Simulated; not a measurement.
**Hf₃WSi₂: geometry relaxation (part 1 of 2)**

System: Hf₃WSi₂ (R-3m, 6 atoms in the cell).
Method: DFT PBE, scalar-relativistic, plane waves, PAW, no spin polarisation.

The structure was made by a generator, so it may or may not be a known phase.

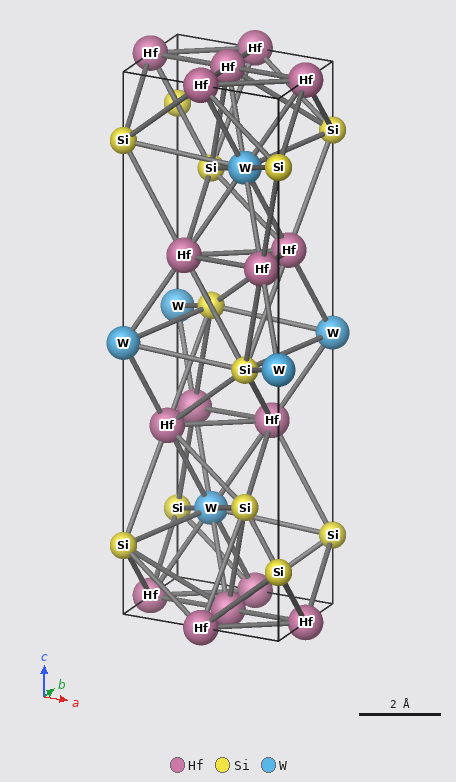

Figure 1. The structure as given in the input (ball-and-stick view of the cell 3 times as large as that of the calculation, set on its symmetry axes, seen slightly off an axis). An atom can appear more than once, as a periodic image.

### Results in brief

- outcome: converged
- space group (tolerance 0.01 Å): R-3m (166)
- electrons treated: 100
- free energy: −58817.0565 eV
- Fermi energy: 16.124 eV
- gap on the k-point mesh: none (metallic)
- pressure: 0.16 GPa
- final volume: 120.38 Å³
- largest force (length of the vector) at the end: 0.014 eV/Å
- final cell: a = 5.393 Å, b = 5.393 Å, c = 5.393 Å, α = 63.86°, β = 63.86°, γ = 63.86°
- hardware: 1 thread of Intel Xeon @ 2.50GHz (Skylake/Cascade Lake), 189 GiB of memory available, shared host
- wall time: 2.8 min
- peak memory: 0.55 GiB

### Notes

Spin–orbit coupling is left out, which matters for Hf and W.

### The input
```yaml
crystal:
  lattice:
    - [2.68553282, 1.5504931, 4.54374324]
    - [-2.68553282, 1.5504931, 4.54374324]
    - [0.0, -3.1009862, 4.54374324]
  atoms:
    - { symbol: Hf, position: [0.5, 0.0, 0.5] }
    - { symbol: Hf, position: [0.5, 0.5, 0.0] }
    - { symbol: Hf, position: [0.0, 0.5, 0.5] }
    - { symbol: Si, position: [0.87337202, 0.87337202, 0.87337202] }
    - { symbol: Si, position: [0.12662798, 0.12662798, 0.12662798] }
    - { symbol: W, position: [0.5, 0.5, 0.5] }
basis:
  ecutwfc: 420
kpoints:
  mp_grid: { grid: [6, 6, 6] }
hamiltonian:
  xc: pbe
scf:
  occupations: { method: gaussian, width: 0.1 }
  lower_state_search: "off"
output:
  forces: true
  stress: true
  eigenvalues: true
relax:
  adjacent_minimum: "off"
  f_tol: 0.04
  max_steps: 70
  cell: { stress_tol: 0.4 }
```

Launch command:
```bash
dft run input.yaml --threads 1 --pin off --max-ram 2560MiB --backend cpu --events-out ev --progress --plain --runs-dir out
```

### The program's output
```
Engine: dft, x86_64-unknown-linux-gnu
Pseudopotentials: kind: paw
Pseudopotential: Hf, paw, valence charge 26, recommended cutoff 420 eV (normal), Hf.paw
Pseudopotential: Si, paw, valence charge 4, recommended cutoff 420 eV (normal), Si.paw
Pseudopotential: W, paw, valence charge 14, recommended cutoff 420 eV (normal), W.paw
Functional definition: PBE
  parameter kappa = 0.804
  parameter beta = 0.06672455060314922
  exchange = pbe_x(kappa = kappa, mu = beta*pi^2/3)
  correlation = pbe_c(beta = beta)
Crystal: 6 atoms, lattice volume = 113.518 Å³
Basis set: ecut = 420 eV, 2193 PW (Γ), exchange–correlation on 80×80×80 points (8 copies of the dense FFT grid, shifted against one another)
Bands: 60, of which v1, the nominal top of the filled ones, is band 50 counted from 1 (49 counted from 0)
Symmetry: 12 space group operations
Space group: R-3m (ITA 166), of the structure as read, at distance tolerance 4.8e-5 Å
k-points: 32 of 216
Non-local potential: Hf, projectors of the file, l = 0: 3, l = 1: 2, l = 2: 2, l = 3: 3
Non-local potential: Si, projectors of the file, l = 0: 2, l = 1: 2, l = 2: 2
Non-local potential: W, projectors of the file, l = 0: 3, l = 1: 2, l = 2: 2, l = 3: 1
PAW form: soft (Blöchl's): semilocal exchange-correlation on the pseudo side does not see the compensation charge
PAW one-centre angular grid: Hf, 590 points (default); XC on 64 Gauss nodes
PAW one-centre angular grid: Si, 110 points (default); XC on 64 Gauss nodes
PAW one-centre angular grid: W, 590 points (default); XC on 64 Gauss nodes
Initial density: superposition of atomic densities (neutral atoms: chi_scale 0, normalization atom), corrected by the library's trained network
Initial wavefunctions: pseudopotential atomic-orbital guess
Functional: x = pbe(κ = 0.804, μ = 0.2195149727645171), c = pbe(β = 0.06672455060314922)
SCF iter   1: F=—  HF=-58816.608112 eV  |F-HF|=—  |Δ(HF+E_count)|=         —  Δρ=6.33e-3  dr2=6.06e-2  ethr=1.77e-3  ⟨swp⟩=5.9  Hψ=7516  notcnv=0  defer=6
preconditioner: auto → Kerker (q_TF=auto, 2.671 Å⁻¹)  [metal: Δε(μ)=0.020 eV  Ē_g=15.088 eV  σ=0.100 eV  W_gap=0.11  n_scr=26 (ndim 8)  ℏωp=32.3 eV  f_vac=0.000  D(μ)=3.97/eV (n_scr^D=26)]
SCF iter   2: F=—  HF=-58816.599947 eV  |F-HF|=—  |Δ(HF+E_count)|=   8.16e-3  Δρ=3.72e-3  dr2=2.23e-2  ethr=6.06e-5  ⟨swp⟩=1.1  Hψ=2210  notcnv=0  defer=9
SCF iter   3: F=—  HF=-58816.596884 eV  |F-HF|=—  |Δ(HF+E_count)|=   3.06e-3  Δρ=5.02e-4  dr2=3.88e-4  ethr=2.23e-5  ⟨swp⟩=2.0  Hψ=2219  notcnv=0  defer=9
SCF iter   4: F=—  HF=-58816.596857 eV  |F-HF|=—  |Δ(HF+E_count)|=   2.72e-5  Δρ=2.98e-4  dr2=8.82e-5  ethr=3.88e-7  ⟨swp⟩=2.5  Hψ=3471  notcnv=0  defer=9
SCF iter   5: F=—  HF=-58816.596789 eV  |F-HF|=—  |Δ(HF+E_count)|=   6.82e-5  Δρ=9.83e-5  dr2=1.46e-5  ethr=8.82e-8  ⟨swp⟩=2.0  Hψ=3012  notcnv=0  defer=9
SCF iter   6: F=—  HF=-58816.596788 eV  |F-HF|=—  |Δ(HF+E_count)|=   5.75e-7  Δρ=3.14e-5  dr2=1.43e-6  ethr=1.46e-8  ⟨swp⟩=2.9  Hψ=3564  notcnv=0  defer=9
SCF iter   7: F=-58816.596788 eV  HF=-58816.596788 eV  |F-HF|=9.07e-9  |Δ(HF+E_count)|=   6.48e-7  Δρ=5.85e-6  dr2=4.20e-8  ethr=1.00e-10  ⟨swp⟩=10.8  Hψ=11780  notcnv=0
SCF 1 converged in 7 iterations: F = -58816.596788 eV  dr2 = 4.20e-8
  greatest PAW one-centre occupation: 1.000 electrons in one spin orbital (limit 2), on the W atom at site 5 (counted from 0), in its partial waves of l = 0
relax step   1: F+E_penalty+E_count = -58816.59678753 eV  Δ(F+E_penalty+E_count) = +0.000e0 eV  max|allowed force component| = 3.469e-1 eV/Å  Δτ_max = 0.0000 Å  P = +4.278 GPa  Ω = 113.518 Å³  (7 SCF iters, dr2 threshold 1.00e-7 eV, accepted)
Crystal: 6 atoms, lattice volume = 119.807 Å³
Basis set: ecut = 420 eV, 2331 PW (Γ), exchange–correlation on 80×80×80 points (8 copies of the dense FFT grid, shifted against one another)
Initial density: handed on by an earlier stage of this run
Initial wavefunctions: those handed on with the density
iter 1 solved again at ethr=1.46e-3 eV; its pass at ethr=3.10e-3 eV (dr2=1.46e0 eV) is discarded
SCF iter   1: F=—  HF=-58817.233095 eV  |F-HF|=—  |Δ(HF+E_count)|=         —  Δρ=2.03e-2  dr2=1.46e0  ethr=1.46e-3  ⟨swp⟩=1.2  Hψ=10912  notcnv=0
preconditioner: auto → Kerker (q_TF=auto, 2.647 Å⁻¹)  [metal: Δε(μ)=0.009 eV  Ē_g=14.932 eV  σ=0.100 eV  W_gap=0.05  n_scr=32 (ndim 8)  ℏωp=31.5 eV  f_vac=0.000  D(μ)=4.49/eV (n_scr^D=26)]
SCF iter   2: F=—  HF=-58817.083925 eV  |F-HF|=—  |Δ(HF+E_count)|=   1.49e-1  Δρ=1.13e-2  dr2=4.66e-1  ethr=1.46e-3  ⟨swp⟩=1.2  Hψ=1927  notcnv=0
SCF iter   3: F=—  HF=-58817.022888 eV  |F-HF|=—  |Δ(HF+E_count)|=   6.10e-2  Δρ=1.58e-3  dr2=3.73e-3  ethr=4.66e-4  ⟨swp⟩=2.7  Hψ=2745  notcnv=0  defer=2
SCF iter   4: F=—  HF=-58817.024027 eV  |F-HF|=—  |Δ(HF+E_count)|=   1.14e-3  Δρ=9.44e-4  dr2=7.66e-4  ethr=3.73e-6  ⟨swp⟩=2.9  Hψ=4866  notcnv=0  defer=4
SCF iter   5: F=—  HF=-58817.022727 eV  |F-HF|=—  |Δ(HF+E_count)|=   1.30e-3  Δρ=3.70e-4  dr2=3.59e-4  ethr=7.66e-7  ⟨swp⟩=3.0  Hψ=4098  notcnv=0  defer=4
SCF iter   6: F=—  HF=-58817.022674 eV  |F-HF|=—  |Δ(HF+E_count)|=   5.21e-5  Δρ=1.19e-4  dr2=2.34e-5  ethr=3.59e-7  ⟨swp⟩=2.0  Hψ=2194  notcnv=0  defer=4
SCF iter   7: F=—  HF=-58817.022670 eV  |F-HF|=—  |Δ(HF+E_count)|=   4.94e-6  Δρ=2.74e-5  dr2=1.06e-6  ethr=2.34e-8  ⟨swp⟩=2.0  Hψ=3412  notcnv=0  defer=4
SCF iter   8: F=-58817.022669 eV  HF=-58817.022669 eV  |F-HF|=4.51e-8  |Δ(HF+E_count)|=   5.07e-7  Δρ=8.27e-6  dr2=7.80e-8  ethr=6.00e-10  ⟨swp⟩=9.9  Hψ=10410  notcnv=0
SCF 2 converged in 8 iterations: F = -58817.022669 eV  dr2 = 7.80e-8
relax step   2: F+E_penalty+E_count = -58817.02266899 eV  Δ(F+E_penalty+E_count) = -4.259e-1 eV  max|allowed force component| = 1.153e-1 eV/Å  Δτ_max = 0.0680 Å  P = -0.219 GPa  Ω = 119.807 Å³  energy of the carried Pulay correction = -1.952e-3 eV  (8 SCF iters, dr2 threshold 6.00e-7 eV, accepted)
Crystal: 6 atoms, lattice volume = 118.524 Å³
Basis set: ecut = 420 eV, 2313 PW (Γ), exchange–correlation on 80×80×80 points (8 copies of the dense FFT grid, shifted against one another)
iter 1 solved again at ethr=9.56e-5 eV; its pass at ethr=3.10e-3 eV (dr2=9.56e-2 eV) is discarded
SCF iter   1: F=—  HF=-58817.050688 eV  |F-HF|=—  |Δ(HF+E_count)|=         —  Δρ=5.51e-3  dr2=9.62e-2  ethr=9.56e-5  ⟨swp⟩=1.6  Hψ=10928  notcnv=0
preconditioner: auto → Kerker (q_TF=auto, 2.652 Å⁻¹)  [metal: Δε(μ)=0.012 eV  Ē_g=15.044 eV  σ=0.100 eV  W_gap=0.07  n_scr=32 (ndim 8)  ℏωp=31.6 eV  f_vac=0.000  D(μ)=4.95/eV (n_scr^D=50)]
SCF iter   2: F=—  HF=-58817.041790 eV  |F-HF|=—  |Δ(HF+E_count)|=   8.90e-3  Δρ=3.18e-3  dr2=3.26e-2  ethr=9.56e-5  ⟨swp⟩=1.0  Hψ=1921  notcnv=0
SCF iter   3: F=—  HF=-58817.038361 eV  |F-HF|=—  |Δ(HF+E_count)|=   3.43e-3  Δρ=6.92e-4  dr2=1.12e-3  ethr=3.26e-5  ⟨swp⟩=2.0  Hψ=2279  notcnv=0
SCF iter   4: F=—  HF=-58817.038361 eV  |F-HF|=—  |Δ(HF+E_count)|=   1.37e-7  Δρ=2.68e-4  dr2=9.43e-5  ethr=1.12e-6  ⟨swp⟩=2.0  Hψ=3472  notcnv=0
SCF iter   5: F=—  HF=-58817.038293 eV  |F-HF|=—  |Δ(HF+E_count)|=   6.85e-5  Δρ=1.86e-4  dr2=1.07e-4  ethr=9.43e-8  ⟨swp⟩=3.0  Hψ=4353  notcnv=0
SCF iter   6: F=—  HF=-58817.038279 eV  |F-HF|=—  |Δ(HF+E_count)|=   1.38e-5  Δρ=4.00e-5  dr2=1.89e-6  ethr=9.43e-8  ⟨swp⟩=2.5  Hψ=3002  notcnv=0
SCF iter   7: F=-58817.038279 eV  HF=-58817.038279 eV  |F-HF|=4.35e-8  |Δ(HF+E_count)|=   1.55e-7  Δρ=8.19e-6  dr2=1.11e-7  ethr=6.00e-10  ⟨swp⟩=8.8  Hψ=10555  notcnv=0
SCF 3 converged in 7 iterations: F = -58817.038279 eV  dr2 = 1.11e-7
relax step   3: F+E_penalty+E_count = -58817.03827879 eV  Δ(F+E_penalty+E_count) = -1.561e-2 eV  max|allowed force component| = 1.025e-1 eV/Å  Δτ_max = 0.0274 Å  P = +2.086 GPa  Ω = 118.524 Å³  energy of the carried Pulay correction = -1.562e-3 eV  (7 SCF iters, dr2 threshold 6.00e-7 eV, accepted)
Crystal: 6 atoms, lattice volume = 120.377 Å³
iter 1 solved again at ethr=7.71e-6 eV; its pass at ethr=3.10e-3 eV (dr2=7.71e-3 eV) is discarded
SCF iter   1: F=—  HF=-58817.055075 eV  |F-HF|=—  |Δ(HF+E_count)|=         —  Δρ=1.40e-3  dr2=7.68e-3  ethr=7.71e-6  ⟨swp⟩=2.4  Hψ=10363  notcnv=0
preconditioner: auto → Kerker (q_TF=auto, 2.645 Å⁻¹)  [metal: Δε(μ)=0.015 eV  Ē_g=15.039 eV  σ=0.100 eV  W_gap=0.09  n_scr=32 (ndim 8)  ℏωp=31.4 eV  f_vac=0.000  D(μ)=5.42/eV (n_scr^D=56)]
SCF iter   2: F=—  HF=-58817.054035 eV  |F-HF|=—  |Δ(HF+E_count)|=   1.04e-3  Δρ=9.17e-4  dr2=3.52e-3  ethr=7.68e-6  ⟨swp⟩=1.0  Hψ=1920  notcnv=0
SCF iter   3: F=—  HF=-58817.053396 eV  |F-HF|=—  |Δ(HF+E_count)|=   6.39e-4  Δρ=2.01e-4  dr2=1.14e-4  ethr=3.52e-6  ⟨swp⟩=2.0  Hψ=2334  notcnv=0
SCF iter   4: F=—  HF=-58817.053383 eV  |F-HF|=—  |Δ(HF+E_count)|=   1.30e-5  Δρ=1.08e-4  dr2=1.41e-5  ethr=1.14e-7  ⟨swp⟩=2.0  Hψ=3474  notcnv=0
SCF iter   5: F=—  HF=-58817.053377 eV  |F-HF|=—  |Δ(HF+E_count)|=   5.50e-6  Δρ=5.01e-5  dr2=6.86e-6  ethr=1.41e-8  ⟨swp⟩=2.0  Hψ=3496  notcnv=0
SCF iter   6: F=-58817.053375 eV  HF=-58817.053376 eV  |F-HF|=1.16e-7  |Δ(HF+E_count)|=   1.61e-6  Δρ=1.15e-5  dr2=2.39e-7  ethr=6.00e-10  ⟨swp⟩=6.7  Hψ=10506  notcnv=0
SCF 4 converged in 6 iterations: F = -58817.053375 eV  dr2 = 2.39e-7
relax step   4: F+E_penalty+E_count = -58817.05337543 eV  Δ(F+E_penalty+E_count) = -1.510e-2 eV  max|allowed force component| = 1.387e-2 eV/Å  Δτ_max = 0.0099 Å  P = +0.154 GPa  Ω = 120.377 Å³  energy of the carried Pulay correction = -2.123e-3 eV  (6 SCF iters, dr2 threshold 6.00e-7 eV, accepted)
Initial wavefunctions: pseudopotential atomic-orbital guess (no wavefunctions were taken with the density)
iter 1 solved again at ethr=1.50e-8 eV; its pass at ethr=3.10e-3 eV (dr2=1.50e-5 eV) is discarded
SCF iter   1: F=—  HF=-58817.056408 eV  |F-HF|=—  |Δ(HF+E_count)|=         —  Δρ=1.80e-4  dr2=4.04e-6  ethr=1.50e-8  ⟨swp⟩=3.5  Hψ=12909  notcnv=0
preconditioner: auto → Kerker (q_TF=auto, 2.645 Å⁻¹)  [metal: Δε(μ)=0.013 eV  Ē_g=15.045 eV  σ=0.100 eV  W_gap=0.07  n_scr=32 (ndim 8)  ℏωp=31.4 eV  f_vac=0.000  D(μ)=5.31/eV (n_scr^D=56)]
SCF iter   2: F=—  HF=-58817.056443 eV  |F-HF|=—  |Δ(HF+E_count)|=   3.50e-5  Δρ=9.50e-5  dr2=1.16e-6  ethr=4.04e-9  ⟨swp⟩=2.4  Hψ=3115  notcnv=0
SCF iter   3: F=—  HF=-58817.056455 eV  |F-HF|=—  |Δ(HF+E_count)|=   1.23e-5  Δρ=1.06e-5  dr2=1.03e-7  ethr=1.16e-9  ⟨swp⟩=2.0  Hψ=3212  notcnv=0
SCF iter   4: F=—  HF=-58817.056455 eV  |F-HF|=—  |Δ(HF+E_count)|=   1.58e-7  Δρ=3.51e-6  dr2=1.21e-8  ethr=1.03e-10  ⟨swp⟩=2.0  Hψ=3488  notcnv=0
iter 5 did not close the SCF: its close was put off for the readings that it lacked (scf_convergence_deferred on its scf_iter line)
SCF iter   5: F=-58817.056455 eV  HF=-58817.056455 eV  |F-HF|=4.80e-10  |Δ(HF+E_count)|=   6.40e-9  Δρ=8.50e-7  dr2=1.07e-9  ethr=1.21e-11  ⟨swp⟩=2.0  Hψ=3496  notcnv=0
SCF iter   6: F=-58817.056455 eV  HF=-58817.056455 eV  |F-HF|=2.91e-11  |Δ(HF+E_count)|=  1.02e-10  Δρ=1.97e-7  dr2=7.39e-11  ethr=1.07e-12  ⟨swp⟩=2.9  Hψ=6733  notcnv=0
SCF 5 converged in 6 iterations: F = -58817.056455 eV  dr2 = 7.39e-11
relax step   5: F+E_penalty+E_count = -58817.05645518 eV  Δ(F+E_penalty+E_count) = -3.080e-3 eV  max|allowed force component| = 1.399e-2 eV/Å  Δτ_max = 0.0000 Å  P = +0.162 GPa  Ω = 120.377 Å³  stress off target by 2.46e-1 GPa  SCF on the basis re-selected at this cell (its energy is not comparable with the rows above)  (6 SCF iters)
```

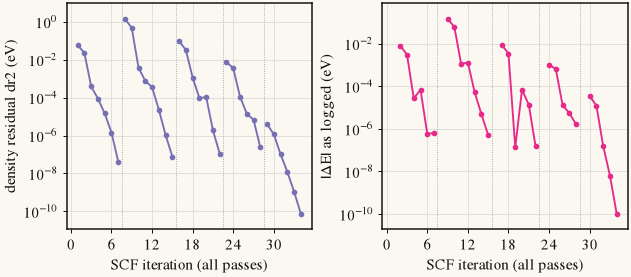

Figure 2. Convergence of the self-consistent field: density residual dr2 and size of the energy change against the SCF iteration. The dotted lines part the SCF passes of the relaxation: geometry steps, rejected trials and re-solves on a re-selected basis. The 5 passes take 6 to 8 iterations each, 34 in all.
